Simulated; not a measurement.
**Tc of YbAs (Fm-3m) from its phonons**

Wanted: λ, ω_log and Tc of YbAs (Fm-3m). The cell shown first is a relaxed one, from steps not shown here.

Calculated with an electronic-structure code; DFT PBEsol, scalar-relativistic, plane waves, PAW; PAW set soft_1, in the first sound run; inputs show where later runs differ.

### Step 1. The cell after earlier relaxation steps

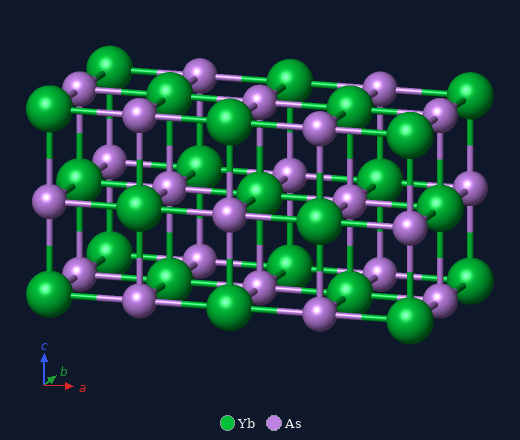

The starting structure, seen slightly off an axis (ytterbium green, arsenic purple). 2×1×1 cells are drawn. This picture shows the conventional cell, with its axes. Some periodic images of atoms are drawn too.

### Step 2. Electron–phonon run: PBEsol at its own relaxed cell

The run that gives the couplings also evaluates McMillan's and Allen and Dynes's formulas and, where asked, the Eliashberg equations, over a range of μ*.

File input.yaml:

```yaml
crystal:
  lattice:
    - [0.0, 2.8436320044, 2.8436320044]
    - [2.8436320044, 0.0, 2.8436320044]
    - [2.8436320044, 2.8436320044, 0.0]
  atoms:
    - { symbol: Yb, position: [0.0, 0.0, 0.0] }
    - { symbol: As, position: [0.5, 0.5, 0.5] }
kpoints:
  mp_grid: { grid: [12, 12, 12] }
hamiltonian:
  xc: pbesol
  pseudopotentials: { kind: paw, paw: { folder: soft_1 }, xc_functional: pbe }
scf:
  occupations: { method: methfessel_paxton, width: 0.2 }
output:
  eigenvalues: true
phonons:
  method: dfpt
  qmesh: [4, 4, 4]
  temperatures: { t_max: 1000, t_step: 50 }
  qpath:
    path:
      - [[0.0, 0.0, 0.0], [0.5, 0.0, 0.5], [0.625, 0.25, 0.625]]
      - [[0.375, 0.375, 0.75], [0.0, 0.0, 0.0], [0.5, 0.5, 0.5], [0.5, 0.25, 0.75], [0.5, 0.0, 0.5]]
    npoints: 6
  electrical_resistivity:
    mesh: [16, 16, 16]
    temperatures: [20.0, 50.0, 80.0, 100.0, 150.0, 200.0, 273.0, 300.0, 400.0, 500.0, 600.0, 800.0]
  superconductivity: { mesh: [16, 16, 16], eliashberg_equations: false }
```

Launch:

```
$ dft run input.yaml --threads 16 --pin off --max-ram 92160MiB --backend cuda --events-out ev --progress --plain --runs-dir out --max-vram 78GiB
```

Numbers of over 12 decimals in the logs are rounded to 6 here.

Log:

```text
Engine: dft, aarch64-unknown-linux-gnu
Pseudopotentials: kind: paw
Pseudopotential: Yb, paw, valence charge 24, recommended cutoff 420 eV (normal), soft_1/Yb.paw
Pseudopotential: As, paw, valence charge 15, recommended cutoff 420 eV (normal), soft_1/As.paw
Functional definition: PBEsol
  exchange = pbesol_x
  correlation = pbesol_c
[...]
Crystal: 2 atoms, lattice volume = 45.989 Å³
Basis set: ecut = 420 eV, 893 PW (Γ), exchange–correlation on 54×54×54 points (8 copies of the dense FFT grid, shifted against one another)
Bands: 24, of which v1, the nominal top of the filled ones, is band 20 counted from 1 (19 counted from 0)
Symmetry: 48 space group operations
k-points: 72 of 1728
Non-local potential: Yb, projectors of the file, l = 0: 3, l = 1: 2, l = 2: 2, l = 3: 3
Non-local potential: As, projectors of the file, l = 0: 2, l = 1: 2, l = 2: 3, l = 3: 1
PAW form: soft (Blöchl's): semilocal exchange-correlation on the pseudo side does not see the compensation charge
PAW frozen core: Yb, regenerated for the run's functional, and the local potential with it (the file was generated under x = pbe(κ = 0.804, μ = 0.219515), c = pbe(β = 0.066725))
PAW frozen core: As, regenerated for the run's functional, and the local potential with it (the file was generated under x = pbe(κ = 0.804, μ = 0.219515), c = pbe(β = 0.066725))
PAW one-centre angular grid: Yb, 590 points (default); XC on 64 Gauss nodes
PAW one-centre angular grid: As, 590 points (default); XC on 64 Gauss nodes
Initial density: superposition of atomic densities (chi_scale 0.1, normalization cell)
Initial wavefunctions: pseudopotential atomic-orbital guess
[...]
Functional: x = pbesol(κ = 0.804, μ = 0.123457), c = pbesol(β = 0.046)
SCF iter   1: F=—  HF=-18492.737307 eV  |F-HF|=—  |Δ(HF+E_count)|=         —  Δρ=1.19e-1  dr2=5.94e0  ethr=3.10e-3  ⟨swp⟩=5.4  Hψ=8161  notcnv=0
preconditioner: auto → Kerker (q_TF=auto, 2.654 Å⁻¹)  [metal: Δε(μ)=0.025 eV  Ē_g=10.475 eV  σ=0.200 eV  W_gap=0.11  n_scr=14 (ndim 8)  ℏωp=28.5 eV  f_vac=0.000  D(μ)=18.71/eV (n_scr^D=530)]
SCF iter   2: F=—  HF=-18492.259529 eV  |F-HF|=—  |Δ(HF+E_count)|=   4.78e-1  S|Δr|=    0.00e0  Δρ=4.73e-2  dr2=1.11e0  ethr=3.10e-3  ⟨swp⟩=2.9  Hψ=3311  notcnv=0
[...]
SCF iter  15: F=-18492.135485 eV  HF=-18492.135485 eV  |F-HF|=3.64e-12  |Δ(HF+E_count)|=    0.00e0  S|Δr|=    0.00e0  Δρ=3.01e-8  dr2=4.29e-13  ethr=1.00e-12  ⟨swp⟩=6.6  Hψ=9376  notcnv=0
SCF 1 converged in 15 iterations: F = -18492.135485 eV  dr2 = 4.29e-13
  greatest PAW one-centre occupation: 0.999 electrons in one spin orbital (limit 2), on the As atom at site 1 (counted from 0), in its partial waves of l = 2
phonons: the bands overlap, so this run is a metal and interpolates without the dipole-dipole term. If the crystal is really an insulator or semiconductor, its LO-TO splitting is missing
[...]
NSCF: frozen V_eff on 72 k-points, pencils in batches of 32, up to order 96
[...]
NSCF: frozen V_eff on 72 k-points
[...]
DFPT response loops at q = (0, 0, 0) (fractional): preconditioner auto → Kerker (q_TF=auto, 2.654 Å⁻¹) (partly filled bands, converged f_vac=0.000); β = 1.00, the filter's whole step (`scf.mixing.beta` (0.50) is not read by the response loops under this deck's `scf.mixing.preconditioner`; to damp them name `kerker` or `kerker_dos`, under which they read `scf.mixing.beta`, and type it under 1.00, their step now; both keys bind the ground state too); Anderson in place of MSR1; while a model of the screening serves, it and β = 1 on shorter waves in the place of filter and β
[...]
NSCF: frozen V_eff on 72 k-points
[...]
DFPT response loops at q = (0, 0, 0.25) (fractional): mixed as the last ones told, above
[...]
DFPT response loops at q = (0, 0, -0.5) (fractional): mixed as the last ones told, above
[...]
DFPT response loops at q = (0, 0.25, 0.25) (fractional): mixed as the last ones told, above
[...]
DFPT response loops at q = (0, 0.25, -0.5) (fractional): mixed as the last ones told, above
[...]
DFPT response loops at q = (0, 0.25, -0.25) (fractional): mixed as the last ones told, above
[...]
DFPT response loops at q = (0, -0.5, -0.5) (fractional): mixed as the last ones told, above
[...]
SCF 2 converged in 15 iterations: F = -18492.135485 eV  dr2 = 4.22e-13
[...]
SCF converged after 15 iterations
[...]
mean free path at 50 K (of a tensor a third of its trace): 160 nm by what each carries, 132 by the Fermi surface alone
  Hall coefficient in a weak field at 50 K (a third of the trace): 2.756e-10 m³/C (as a tensor it moves by 10.0 % between the two finest meshes); by each state's relaxation time: 2.729e-10 m³/C; by a constant relaxation time: 2.204e-10 m³/C
  mean free path at 80 K (of a tensor a third of its trace): 53.5 nm by what each carries, 46.8 by the Fermi surface alone
  Hall coefficient in a weak field at 80 K (a third of the trace): 2.593e-10 m³/C (as a tensor it moves by 11.6 % between the two finest meshes); by each state's relaxation time: 2.536e-10 m³/C; by a constant relaxation time: 2.207e-10 m³/C
  mean free path at 100 K (of a tensor a third of its trace): 35.6 nm by what each carries, 31.9 by the Fermi surface alone
  Hall coefficient in a weak field at 100 K (a third of the trace): 2.515e-10 m³/C (as a tensor it moves by 12.3 % between the two finest meshes); by each state's relaxation time: 2.454e-10 m³/C; by a constant relaxation time: 2.210e-10 m³/C
  mean free path at 150 K (of a tensor a third of its trace): 19.7 nm by what each carries, 18.0 by the Fermi surface alone
  Hall coefficient in a weak field at 150 K (a third of the trace): 2.433e-10 m³/C (as a tensor it moves by 13.6 % between the two finest meshes); by each state's relaxation time: 2.368e-10 m³/C; by a constant relaxation time: 2.222e-10 m³/C
  mean free path at 200 K (of a tensor a third of its trace): 13.8 nm by what each carries, 12.7 by the Fermi surface alone
  Hall coefficient in a weak field at 200 K (a third of the trace): 2.415e-10 m³/C (as a tensor it moves by 14.6 % between the two finest meshes); by each state's relaxation time: 2.350e-10 m³/C; by a constant relaxation time: 2.241e-10 m³/C
  mean free path at 273 K (of a tensor a third of its trace): 9.80 nm by what each carries, 9.01 by the Fermi surface alone
  Hall coefficient in a weak field at 273 K (a third of the trace): 2.426e-10 m³/C (as a tensor it moves by 15.8 % between the two finest meshes); by each state's relaxation time: 2.360e-10 m³/C; by a constant relaxation time: 2.280e-10 m³/C
  mean free path at 300 K (of a tensor a third of its trace): 8.86 nm by what each carries, 8.13 by the Fermi surface alone
  Hall coefficient in a weak field at 300 K (a third of the trace): 2.436e-10 m³/C (as a tensor it moves by 16.2 % between the two finest meshes); by each state's relaxation time: 2.370e-10 m³/C; by a constant relaxation time: 2.299e-10 m³/C
  mean free path at 400 K (of a tensor a third of its trace): 6.59 nm by what each carries, 5.98 by the Fermi surface alone
  Hall coefficient in a weak field at 400 K (a third of the trace): 2.497e-10 m³/C (as a tensor it moves by 17.6 % between the two finest meshes); by each state's relaxation time: 2.432e-10 m³/C; by a constant relaxation time: 2.390e-10 m³/C
  mean free path at 500 K (of a tensor a third of its trace): 5.29 nm by what each carries, 4.71 by the Fermi surface alone
  Hall coefficient in a weak field at 500 K (a third of the trace): 2.598e-10 m³/C (as a tensor it moves by 18.7 % between the two finest meshes); by each state's relaxation time: 2.533e-10 m³/C; by a constant relaxation time: 2.516e-10 m³/C
  mean free path at 600 K (of a tensor a third of its trace): 4.46 nm by what each carries, 3.87 by the Fermi surface alone
  Hall coefficient in a weak field at 600 K (a third of the trace): 2.742e-10 m³/C (as a tensor it moves by 19.2 % between the two finest meshes); by each state's relaxation time: 2.677e-10 m³/C; by a constant relaxation time: 2.676e-10 m³/C
  mean free path at 800 K (of a tensor a third of its trace): 3.48 nm by what each carries, 2.81 by the Fermi surface alone
  Hall coefficient in a weak field at 800 K (a third of the trace): 3.169e-10 m³/C (as a tensor it moves by 18.6 % between the two finest meshes); by each state's relaxation time: 3.108e-10 m³/C; by a constant relaxation time: 3.073e-10 m³/C
  the resistivity times a path that all electrons share, by the Fermi surface of the deck's mesh alone (a third of the trace): 9.018e-16 Ω·m²
  not converged in the mesh (λ; λ_tr; the resistivity at 20 K by 12.35 %; the resistivity at 50 K by 8.15 %; the resistivity at 80 K by 7.08 %; the resistivity at 100 K by 6.73 %; the resistivity at 150 K by 6.41 %; the resistivity at 200 K by 6.46 %; the resistivity at 273 K by 6.79 %; the resistivity at 300 K by 6.95 %; the resistivity at 400 K by 7.54 %; the resistivity at 500 K by 8.09 %; the resistivity at 600 K [...]
  vibrations of 64 cells: unjudged by the run; compare a larger repeat
  the changes of the potential over all sites missed a rigid shift's by 0.00 % (the site terms' by 0.01 %)
--- Superconductivity: potentials and phonons of a 4×4×4 supercell ---
  pairing by harmonic phonons, in the closed forms alone; spin fluctuations are left out, and so is spin–orbit coupling
           mesh         λ    ħω_log (meV)  μ* declared at (meV)
       16×16×16    0.1610          13.112               15.688
          8×8×8    0.1220          12.757               15.329
          4×4×4    0.0907          13.323               15.276
  λ by the species' shares of the modes' patterns: Yb 0.0746, As 0.0864
  transition temperature on the deck's mesh (K), isotropic and anisotropic, restricted to the Fermi surface (FSR) and over the full bandwidth (FBW), and the last with the density of states resolved in a narrower window:
        μ*   McMillan   Allen–Dynes      iso. FSR      iso. FBW    aniso. FSR    aniso. FBW  narrow window
      0.08      0.000         0.000             -             -             -             -              -
      0.10      0.000         0.000             -             -             -             -              -
      0.12      0.000         0.000             -             -             -             -              -
      0.13      0.000         0.000             -             -             -             -              -
      0.14      0.000         0.000             -             -             -             -              -
      0.16          -             -             -             -             -             -              -
      0.20          -             -             -             -             -             -              -
  not judged without the Eliashberg equations: between neighbouring meshes, the two finest first, λ moves by 24.26 % and 25.65 %
  vibrations of 64 cells: unjudged by the run; compare a larger repeat
  the changes of the potential over all sites missed a rigid shift's by 0.00 % (the site terms' by 0.01 %)
```

It took 88 s on 1 × NVIDIA GB200 with 16 threads of Arm Neoverse V2, shared host; peak memory 7.1 GiB.

The column dr2 measures how far the density is from self-consistency, as an energy; F and HF (Harris–Foulkes) agree once it is small.

This step gave:

```yaml
volume_per_atom: 22.99 Å³/atom
metallic_on_mesh: yes
gap_on_the_k_mesh: 0 eV
zero_point_energy: 0.04504 eV/cell
share_of_imaginary_modes_in_the_plain_interpolation_between_solved_wavevectors: 0
highest_frequency_solved_or_plainly_interpolated: 178.0 cm⁻¹
debye_temperature_second_moment: 239 K
resistivity_at_300_k: 11.09 μΩ cm
coupling_constant_lambda: 0.161
density_of_states_at_the_fermi_level: 1.616 states/eV a spin and cell
log_mean_phonon_energy_omega_log: 13.11 meV
transport_coupling_constant_lambda_tr: 0.1863, 0.1863, 0.1863 (xx, yy, zz)
drude_plasma_energy: 4.186, 4.186, 4.186 eV (xx, yy, zz)
resistivity_times_mean_free_path: 9.018, 9.018, 9.018 × 10⁻¹⁶ Ω m² (xx, yy, zz)
second_moment_phonon_energy_omega: 15.69 meV
coupling_lambda_by_branch: 0.0317, 0.0248, 0.0202, 0.0389, 0.0265, 0.0189 (branches by rank of frequency)
```

An empty cell: under 1 mK by a formula, or no transition down to the floor of the Eliashberg search. Transition temperatures:

```csv
μ*,McMillan Tc (K),Allen–Dynes Tc (K)
0.08,-,-
0.1,-,-
0.12,-,-
0.13,-,-
0.14,-,-
0.16,-,-
0.2,-,-
```

### Step 3. Resistivity: the database cell, unrelaxed

The base functional is run at the starting cell, unrelaxed, so that the lattice constant is the database's and not the functional's.

This step: DFT PBE, scalar-relativistic, plane waves, PAW; PAW set soft_1.

Changes to input.yaml since step 2:

```diff
@@ -2,5 +2,5 @@
   lattice:
-    - [0.0, 2.8436320044, 2.8436320044]
-    - [2.8436320044, 0.0, 2.8436320044]
-    - [2.8436320044, 2.8436320044, 0.0]
+    - [0.0, 2.849, 2.849]
+    - [2.849, 0.0, 2.849]
+    - [2.849, 2.849, 0.0]
   atoms:
@@ -11,4 +11,4 @@
 hamiltonian:
-  xc: pbesol
-  pseudopotentials: { kind: paw, paw: { folder: soft_1 }, xc_functional: pbe }
+  xc: pbe
+  pseudopotentials: { kind: paw, paw: { folder: soft_1 } }
 scf:
```

Log:

```text
[...]
Crystal: 2 atoms, lattice volume = 46.250 Å³
Basis set: ecut = 420 eV, 893 PW (Γ), exchange–correlation on 54×54×54 points (8 copies of the dense FFT grid, shifted against one another)
Bands: 24, of which v1, the nominal top of the filled ones, is band 20 counted from 1 (19 counted from 0)
Symmetry: 48 space group operations
k-points: 72 of 1728
[...]
SCF iter   1: F=—  HF=-18654.262769 eV  |F-HF|=—  |Δ(HF+E_count)|=         —  Δρ=1.15e-1  dr2=5.69e0  ethr=3.10e-3  ⟨swp⟩=5.4  Hψ=8207  notcnv=0
[...]
SCF iter   2: F=—  HF=-18653.812168 eV  |F-HF|=—  |Δ(HF+E_count)|=   4.51e-1  S|Δr|=    0.00e0  Δρ=4.54e-2  dr2=1.07e0  ethr=3.10e-3  ⟨swp⟩=2.9  Hψ=3309  notcnv=0
[...]
SCF iter  15: F=-18653.701777 eV  HF=-18653.701777 eV  |F-HF|=3.64e-12  |Δ(HF+E_count)|=  4.37e-11  S|Δr|=    0.00e0  Δρ=8.57e-8  dr2=2.66e-12  ethr=1.00e-12  ⟨swp⟩=8.5  Hψ=11062  notcnv=0
SCF 1 converged in 15 iterations: F = -18653.701777 eV  dr2 = 2.66e-12
[...]
NSCF: frozen V_eff on 72 k-points, pencils in batches of 32, up to order 96
[...]
NSCF: frozen V_eff on 72 k-points
[...]
SCF iter   1: F=—  HF=-18654.262769 eV  |F-HF|=—  |Δ(HF+E_count)|=         —  Δρ=1.15e-1  dr2=5.69e0  ethr=3.10e-3  ⟨swp⟩=5.4  Hψ=8207  notcnv=0
[...]
SCF 2 converged in 15 iterations: F = -18653.701777 eV  dr2 = 2.67e-12
[...]
SCF converged after 15 iterations
[...]
vibrations of 64 cells: unjudged by the run; compare a larger repeat
[...]
--- Superconductivity: potentials and phonons of a 4×4×4 supercell ---
[...]
mesh         λ    ħω_log (meV)  μ* declared at (meV)
       16×16×16    0.1562          13.006               15.809
          8×8×8    0.1210          12.690               15.477
          4×4×4    0.0878          13.307               15.433
  λ by the species' shares of the modes' patterns: Yb 0.0735, As 0.0827
[...]
0.08      0.000         0.000             -             -             -             -              -
      0.10      0.000         0.000             -             -             -             -              -
      0.12      0.000         0.000             -             -             -             -              -
      0.13      0.000         0.000             -             -             -             -              -
      0.14      0.000         0.000             -             -             -             -              -
      0.16          -             -             -             -             -             -              -
      0.20          -             -             -             -             -             -              -
[...]
vibrations of 64 cells: unjudged by the run; compare a larger repeat
[...]
```

Wall time 91 s (1 × NVIDIA GB200 with 16 threads); peak memory 7.2 GiB; 11 min of CPU time.

This step gave:

```yaml
volume_per_atom: 23.12 Å³/atom
zero_point_energy: 0.04575 eV/cell
highest_frequency_solved_or_plainly_interpolated: 183.1 cm⁻¹
debye_temperature_second_moment: 243 K
resistivity_at_300_k: 10.83 μΩ cm
coupling_constant_lambda: 0.1562
density_of_states_at_the_fermi_level: 1.623 states/eV a spin and cell
log_mean_phonon_energy_omega_log: 13.01 meV
transport_coupling_constant_lambda_tr: 0.1788, 0.1788, 0.1788 (xx, yy, zz)
drude_plasma_energy: 4.165, 4.165, 4.165 eV (xx, yy, zz)
resistivity_times_mean_free_path: 9.051, 9.051, 9.051 × 10⁻¹⁶ Ω m² (xx, yy, zz)
second_moment_phonon_energy_omega: 15.81 meV
coupling_lambda_by_branch: 0.0323, 0.0246, 0.0198, 0.0366, 0.0251, 0.0178 (branches by rank of frequency)
```

An empty cell: under 1 mK by a formula, or no transition down to the floor of the Eliashberg search. Transition temperatures:

```csv
μ*,McMillan Tc (K),Allen–Dynes Tc (K)
0.08,-,-
0.1,-,-
0.12,-,-
0.13,-,-
0.14,-,-
0.16,-,-
0.2,-,-
```

Between step 2 and this run (PBE) the value for the coupling constant λ moves from 0.161 to 0.156 (-3 %).

(Continued in part 2 of 2.)

[Logs are printed without paths, hosts, clocks, repeated set-up lines and the standing remarks that a program may print on its own settings, such as how far it seeks lower states.]

[Hosts, paths, dates, database ids (printed as entryN), source tags and the programs' standing remarks are cut or masked in the printed files.]
